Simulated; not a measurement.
# SiAsH (triplet): relaxing a cheap start

Aim: relax a generated start of SiAsH (triplet) and see which bonds hold.

Program: an electronic-structure code, Gaussian basis. Level of theory: UKS PBE0/def2-TZVP. These are calculated values, not measurements.

### 1 Where the work starts

3 atoms, charge 0, spin multiplicity 3.

Atoms are counted from 1 here; the program's logs count them from 0.

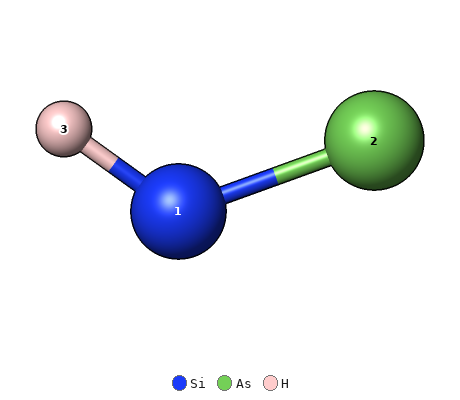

Start geometry, drawn with silicon blue, arsenic green, hydrogen pink; atoms are numbered from 1 in the order of the file.

The start was built by rule and, where that kept it together, relaxed with GFN2-xTB. Sticks and bond lists go by distance. No spin-orbit coupling is included. 

### 2 Relaxation

Input file in.yaml:

```yaml
crystal:
  periodic: [false, false, false]
  atoms:
    - {symbol: Si, position_ang: [-1.571048, -0.045952, -0.002712]}
    - {symbol: As, position_ang: [0.621711, 0.001559, 0.001037]}
    - {symbol: H, position_ang: [-2.436583, 1.164545, -0.001487]}
basis:
  gaussian: {orbitals: def2-TZVP}
magnetization: {spin_polarized: true, initial_magnetization: 2}
hamiltonian: {xc: pbe0}
relax: {f_tol: 0.004, max_steps: 80}
```

Command:

```console
$ dft run in.yaml --threads 1 --pin off --events-out ev --progress --plain --max-ram 2176MiB
```

Output:

```text
Functional definition: PBE0
  name "PBE0"
  cite "Adamo & Barone, J. Chem. Phys. 110, 6158 (1999) doi:10.1063/1.478522"
  cite "Perdew, Burke & Ernzerhof, Phys. Rev. Lett. 77, 3865 (1996) doi:10.1103/PhysRevLett.77.3865"
  parent pbe
  parameter a = 0.25
  parameter kappa = 0.804
  parameter beta = 0.06672455060314922
  exchange = (1 - a)*pbe_x(kappa = kappa, mu = beta*pi^2/3) + a*exact_x
  correlation = pbe_c(beta = beta)
735 factors; their error is unknown
mean field evaluation 1: about -68721.0696 eV, gradient 8.2e0 eV
mean field evaluation 2: about -68721.2674 eV, gradient 6.0e0 eV
mean field evaluation 4: about -68721.4531 eV, gradient 6.9e-1 eV
mean field evaluation 8: about -68721.7464 eV, gradient 8.0e-2 eV
mean field evaluation 16: about -68721.7465 eV, gradient 1.4e-4 eV
mean field evaluation 32: about -68722.0063 eV, gradient 1.1e-5 eV
mean field -68722.00632570 eV, -2525.4871510206 hartree, gradient 3.7e-6 eV, S^2 2.007269; 4 other end points of the search recorded, 0 dependent functions left out
the calculation of the forces begins
reference -68722.00634823 eV, -2525.4871518484 hartree; 25, 23 occupied and 66, 68 virtual orbitals, 735 factors
relax step   1: F+E_penalty+E_count = -68722.00632570 eV  Δ(F+E_penalty+E_count) = +0.000e0 eV  max|allowed force component| = 5.594e-1 eV/Å  Δτ_max = 0.0000 Å  (147 SCF iters, accepted)
these checks for a lower state are left out or cut short: starts, cluster_reference, orbital_swaps, neighbouring_geometries, increment
735 factors; their error is unknown
mean field -68722.03006278 eV, -2525.4880233423 hartree, gradient 4.3e-6 eV, S^2 2.008565; 0 other end points of the search recorded, 0 dependent functions left out
the calculation of the forces begins
reference -68722.03008497 eV, -2525.4880241576 hartree; 25, 23 occupied and 66, 68 virtual orbitals, 735 factors
relax step   2: F+E_penalty+E_count = -68722.03006278 eV  Δ(F+E_penalty+E_count) = -2.374e-2 eV  max|allowed force component| = 7.192e-2 eV/Å  Δτ_max = 0.0664 Å  (57 SCF iters, accepted)
these checks for a lower state are left out or cut short: starts, cluster_reference, orbital_swaps, neighbouring_geometries, increment
735 factors; their error is unknown
mean field evaluation 64: about -68722.0304 eV, gradient 8.7e-4 eV
mean field -68722.03039247 eV, -2525.4880354581 hartree, gradient 8.7e-6 eV, S^2 2.008647; 0 other end points of the search recorded, 0 dependent functions left out
the calculation of the forces begins
reference -68722.03041464 eV, -2525.4880362727 hartree; 25, 23 occupied and 66, 68 virtual orbitals, 735 factors
relax step   3: F+E_penalty+E_count = -68722.03039247 eV  Δ(F+E_penalty+E_count) = -3.297e-4 eV  max|allowed force component| = 7.864e-3 eV/Å  Δτ_max = 0.0060 Å  (57 SCF iters, accepted)
these checks for a lower state are left out or cut short: starts, cluster_reference, orbital_swaps, neighbouring_geometries, increment
735 factors; their error is unknown
mean field -68722.03039410 eV, -2525.4880355180 hartree, gradient 6.6e-6 eV, S^2 2.008633; 0 other end points of the search recorded, 0 dependent functions left out
the calculation of the forces begins
reference -68722.03041627 eV, -2525.4880363325 hartree; 25, 23 occupied and 66, 68 virtual orbitals, 735 factors
relax step   4: F+E_penalty+E_count = -68722.03039410 eV  Δ(F+E_penalty+E_count) = -1.628e-6 eV  max|allowed force component| = 1.612e-4 eV/Å  Δτ_max = 0.0003 Å  (59 SCF iters, accepted)
735 factors; their error is unknown
mean field evaluation 96: about -68722.0304 eV, gradient 1.7e-5 eV
mean field evaluation 128: about -68721.9447 eV, gradient 9.9e-1 eV
mean field -68722.03039410 eV, -2525.4880355180 hartree, gradient 7.0e-6 eV, S^2 2.008633; 5 other end points of the search recorded, 0 dependent functions left out
the calculation of the forces begins
reference -68722.03041627 eV, -2525.4880363325 hartree; 25, 23 occupied and 66, 68 virtual orbitals, 735 factors
Total energy: -68722.03041627 eV, -2525.4880363325 hartree
Atom 0 at    -1.600863    -0.111306    -0.002905 Å, force    -0.000139     0.000117     0.000000 eV/Å
Atom 1 at     0.589698     0.043336     0.001076 Å, force    -0.000022     0.000039     0.000000 eV/Å
Atom 2 at    -2.374755     1.188122    -0.001332 Å, force     0.000161    -0.000156    -0.000000 eV/Å
Dipole moment:    -0.204662    -0.043864    -0.000437 e Å
```

Wall time 48 s (1 thread of Arm Neoverse V1, shared host); peak memory 0.3 GiB.

The steps of the relaxation:

```tsv
step	energy from step 1 (eV)	largest force component (eV/Å)
1	0.0000	0.5594
2	-0.0237	0.0719
3	-0.0241	0.0079
4	-0.0241	0.0002
```

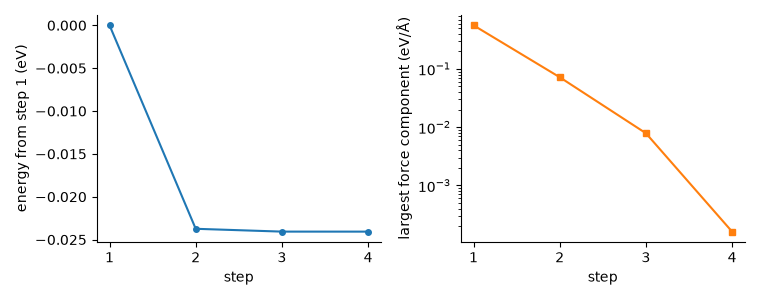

Energy and largest force along the relaxation.

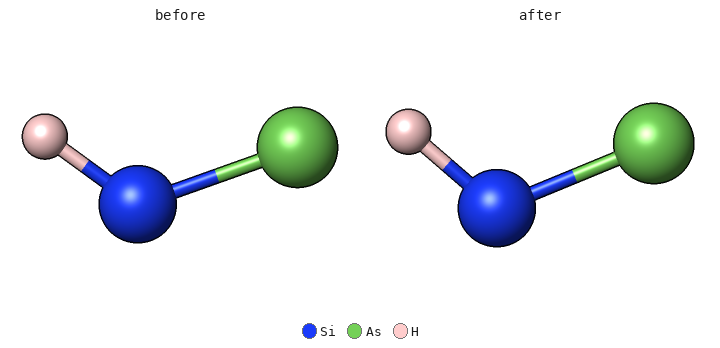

Before and after, at one scale.

Bonds that changed most:

```tsv
bond	before (Å)	after (Å)	change (Å)
Si1–H3	1.488	1.512	+0.024
Si1–As2	2.193	2.196	+0.003
```

Mulliken charges at the end point, from the report:

```tsv
atom	value (e)
Si1	0.10
As2	-0.11
H3	0.02
```

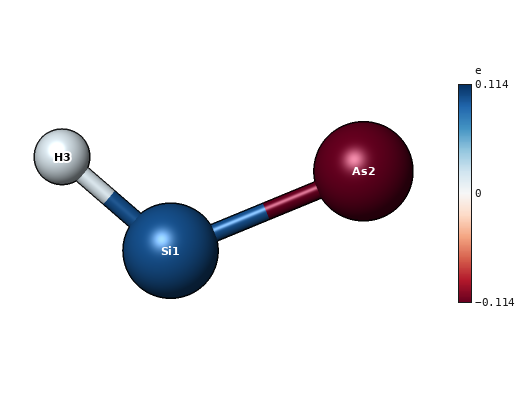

Mulliken charges at the end point, from the report, as colours on the atoms.

At the end: Bond lengths: Si1–As2 2.196 Å, Si1–H3 1.512 Å. Angles: As2–Si1–H3 116.7°.

### 3 Outcome

| quantity | value |
| --- | --- |
| steps | 4 |
| energy gained | 0.024 eV |
| shift from the start (rms) | 0.064 Å |
| total energy | -68722.0304 eV |
| dipole moment | 1.01 D |
| ⟨S²⟩ | 2.009 |

The bonds of the start are those of the end. Si1–H3 went from 1.488 to 1.512 Å. No vibrations were run, so this is a stationary point, not a proven minimum, and this spin need not be the ground state's.
